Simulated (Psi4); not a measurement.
**SiHCl3 (trichlorosilane): wB97X-V/def2-SVPD**

Aim: the vertical singlet–triplet gap of SiHCl3 (trichlorosilane) at wB97X-V/def2-SVPD, from 2 runs. 

The results are computed with Psi4 1.11.

5 further runs of the same task are left out: 4 that didn't finish, 1 set aside as unsound or not needed. Runs told in other sessions of the task aren't counted.

**Experimental background.**

From NIST CCCBDB, for the gas: dipole moment 0.86 D.

The runs below are set against these values where they give the same quantity.

### 1 Starting point

SiHCl3 has 5 atoms, charge 0, and is taken as a singlet. As SMILES, `Cl[SiH](Cl)Cl`. Geometry: relaxed at PBE0-D4/def2-TZVP.

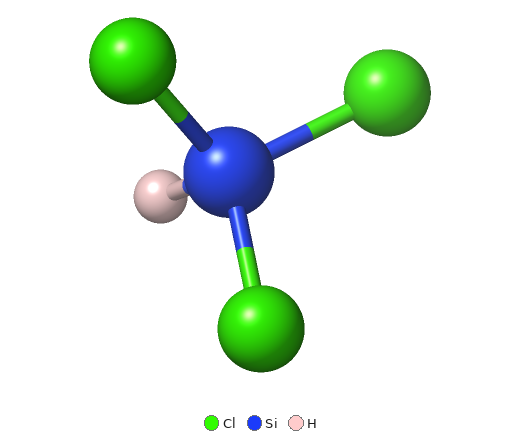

The structure, seen from a chosen angle (chlorine green, silicon blue, hydrogen pink).

### 2 A single-point energy at wB97X-V/def2-SVPD

Input file cl3hsi.dat:

```
memory 2.2 GB

molecule {
  0 1
  Cl
  Si 1 r2
  Cl 2 r3 1 a3
  Cl 2 r4 3 a4 1 d4
  H 2 r5 3 a5 1 d5

  r2 = 2.029671
  r3 = 2.029635
  a3 = 109.49501
  r4 = 2.029674
  a4 = 109.49494
  d4 = -120.06075
  r5 = 1.469038
  a5 = 109.44024
  d5 = 119.96989
  units angstrom
  symmetry c1
  no_reorient
  no_com
}

set globals {
  puream               true
  e_convergence        1e-09
  d_convergence        1e-08
  scf_type             pk
  dft_radial_points    99
  dft_spherical_points 590
}

energy("wb97x-v/def2-SVPD")
```

Run with:

```sh
$ psi4 cl3hsi.dat cl3hsi.out -n 1
```

cl3hsi.out:

```text
[...]
  Running in c1 symmetry.
[...]
  Nuclear repulsion =  338.990824912152789
[...]
  Multiplicity = 1
[...]
  Nalpha       = 33
  Nbeta        = 33
[...]
    Number of basis functions: 113
[...]
   @RKS iter   1: -1670.05177916342041    3.07604e-02   2.38077e-03 DIIS/ADIIS
[...]
   @RKS iter  10: -1670.09039180977447   -1.06866e-11   2.22748e-09 DIIS
[...]
    Orbital Energies [Eh]
    ---------------------
    Doubly Occupied:
       1A   -101.527525     2A   -101.527516     3A   -101.527513
       4A    -66.263230     5A     -9.590224     6A     -9.590219
       7A     -9.590210     8A     -7.350030     9A     -7.350024
      10A     -7.350021    11A     -7.343407    12A     -7.343403
      13A     -7.343381    14A     -7.343365    15A     -7.343355
      16A     -7.343352    17A     -5.511743    18A     -3.866954
      19A     -3.866954    20A     -3.863163    21A     -1.016641
      22A     -0.975053    23A     -0.975049    24A     -0.677583
      25A     -0.552658    26A     -0.550133    27A     -0.550130
      28A     -0.477814    29A     -0.477811    30A     -0.453515
      31A     -0.453514    32A     -0.446137    33A     -0.437615
[...]
  @RKS Final Energy: -1670.09039180977447
   => Energetics <=
    Nuclear Repulsion Energy =            338.9908249121527888
    One-Electron Energy =               -2981.8855110972135662
    Two-Electron Energy =                1052.5404295795926828
    DFT Exchange-Correlation Energy =     -80.0074679753258664
    Empirical Dispersion Energy =           0.0000000000000000
    VV10 Nonlocal Energy =                  0.2713327710195350
    Total Energy =                      -1670.0903918097744736
[...]
 Multipole Moments:
 ------------------------------------------------------------------------------------
     Multipole            Electronic (a.u.)      Nuclear  (a.u.)        Total (a.u.)
 ------------------------------------------------------------------------------------
 L = 1.  Multiply by 2.5417464519 to convert [e a0] to [Debye]
 Dipole X            :          1.5897303           -1.8842050           -0.2944747
 Dipole Y            :         -0.9166192            1.0863647            0.1697455
 Dipole Z            :         -0.6479759            0.7680026            0.1200267
 Magnitude           :                                                    0.3604654
[...]
```

It took 33 s on 1 thread of AMD EPYC 9R45 (Zen 5), shared host; peak memory 0.94 GiB.

### 3 The triplet

Input file calc.inp:

```
memory 2200 MB

molecule {
  0 3
  Cl
  Si 1 2.029671
  Cl 2 2.029635 1 109.49501
  Cl 2 2.029674 3 109.49494 1 -120.06075
  H 2 1.469038 3 109.44024 1 119.96989
  units angstrom
  symmetry c1
}

set {
  basis                def2-SVPD
  reference            uks
  puream               true
  e_convergence        1e-09
  d_convergence        1e-08
  scf_type             pk
  dft_radial_points    99
  dft_spherical_points 590
  maxiter              100
}

result, w = energy("wb97x-v", return_wfn=True)
```

Run with:

```sh
$ psi4 -n 1 calc.inp calc.out
```

calc.out:

```text
[...]
  Running in c1 symmetry.
[...]
  Nuclear repulsion =  338.990824912152789
[...]
  Multiplicity = 3
[...]
  Nalpha       = 34
  Nbeta        = 32
[...]
    Number of basis functions: 113
[...]
   @UKS iter   1: -1669.73510481103540    3.47436e-01   2.31183e-03 DIIS/ADIIS
[...]
   @UKS iter  23: -1669.77925074980726   -5.50244e-11   8.57918e-09 DIIS
[...]
   @S^2 Observed:                2.012369797E+00
[...]
    Orbital Energies [Eh]
    ---------------------
    Alpha Occupied:
       1A   -101.536547     2A   -101.536427     3A   -101.536421
       4A    -66.202218     5A     -9.599074     6A     -9.598955
       7A     -9.598951     8A     -7.359878     9A     -7.359756
      10A     -7.359754    11A     -7.354044    12A     -7.353922
      13A     -7.353911    14A     -7.351227    15A     -7.351118
      16A     -7.351099    17A     -5.468377    18A     -3.820244
      19A     -3.820241    20A     -3.819223    21A     -1.026482
      22A     -0.988291    23A     -0.988214    24A     -0.712652
      25A     -0.587771    26A     -0.561327    27A     -0.561283
      28A     -0.490893    29A     -0.490884    30A     -0.485082
      31A     -0.467859    32A     -0.467819    33A     -0.446490
      34A     -0.141992
[...]
  @UKS Final Energy: -1669.77925074980726
   => Energetics <=
    Nuclear Repulsion Energy =            338.9908249121527888
    One-Electron Energy =               -2981.7428167222924458
    Two-Electron Energy =                1052.7013169454110084
    DFT Exchange-Correlation Energy =     -79.9994717672279023
    Empirical Dispersion Energy =           0.0000000000000000
    VV10 Nonlocal Energy =                  0.2708958821494551
    Total Energy =                      -1669.7792507498072609
  UHF NO Occupations:
  HONO-2 :   32  A 1.9972820
  HONO-1 :   33  A 1.0000000
[...]
 Multipole Moments:
 ------------------------------------------------------------------------------------
     Multipole            Electronic (a.u.)      Nuclear  (a.u.)        Total (a.u.)
 ------------------------------------------------------------------------------------
 L = 1.  Multiply by 2.5417464519 to convert [e a0] to [Debye]
 Dipole X            :          1.5951566           -1.8842050           -0.2890484
 Dipole Y            :         -0.9207204            1.0863647            0.1656443
 Dipole Z            :         -0.6498377            0.7680026            0.1181648
 Magnitude           :                                                    0.3534826
[...]
```

It took 80 s on 1 thread of AMD EPYC 9R45 (Zen 5), shared host; peak memory 0.95 GiB.

### 4 What came out

Level: wB97X-V/def2-SVPD.

| quantity | value |
| --- | --- |
| singlet: total energy | -1670.09039 Eh |
| singlet: dipole moment | 0.92 D |
| singlet: HOMO energy | -11.91 eV |
| singlet: LUMO energy | 1.65 eV |
| singlet: HOMO–LUMO gap | 13.56 eV |
| triplet: total energy | -1669.77925 Eh |
| triplet: dipole moment | 0.90 D |
| triplet: HOMO energy (highest over α and β) | -3.86 eV |
| triplet: ⟨S²⟩ | 2.012 |
| vertical energy of the triplet above the singlet | 8.467 eV |

What this shows: At this shape the triplet lies 8.47 eV (817 kJ/mol) above the singlet. At wB97X-V/def2-SVPD: The measured dipole moment is 0.86 D (NIST CCCBDB); the computed value is 0.06 D (7 %) too high.
